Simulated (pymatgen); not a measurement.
# CuMo₆Se₈: X-ray and neutron lines compared

CuMo₆Se₈, trigonal, space group R3̄ (No. 148), a = 9.799 Å and c = 11.046 Å (computed by DFT). The two patterns below are simulations from the same structure, for Cu Kα radiation (1.5418 Å) and neutrons of 1.622 Å (without magnetic scattering). The axis Q = 4π sin θ/λ doesn’t depend on the wavelength, so lines of the same planes stand at the same place.

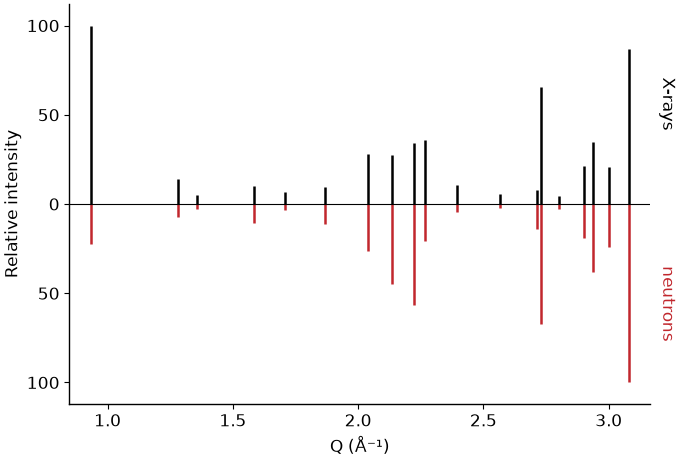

In the range that both cover, (101) (d = 6.729 Å) is the strongest line with X-rays and (223) (d = 2.039 Å) with neutrons. (101) goes from 100 % with X-rays to 23 % with neutrons. X-rays scatter from electrons, so Mo with 42 of them outweighs Cu with 29, and the atoms' scattering falls off towards high Q. Neutrons scatter from nuclei, without such a fall-off, and with scattering lengths that have nothing to do with the number of electrons: 6.7 fm for Mo, 8.0 fm for Se and 7.7 fm for Cu. The X-ray pattern was computed with B factors of 1.0 to 1.1 Å², the neutron pattern with B factors of 0.9 to 1.4 Å². Both patterns are scaled to their strongest line in the range shown; lines under about 0.5 % are missing. Whether CuMo₆Se₈ takes this structure at room conditions isn't tested here.

Measured cost of the runs behind these results (pymatgen, CuMo6Se8), all on 1 thread of Arm Neoverse V2, shared host:

| run | wall time |
| --- | --- |
| X-ray powder pattern | 1.3 s |
| neutron powder pattern | 1.3 s |
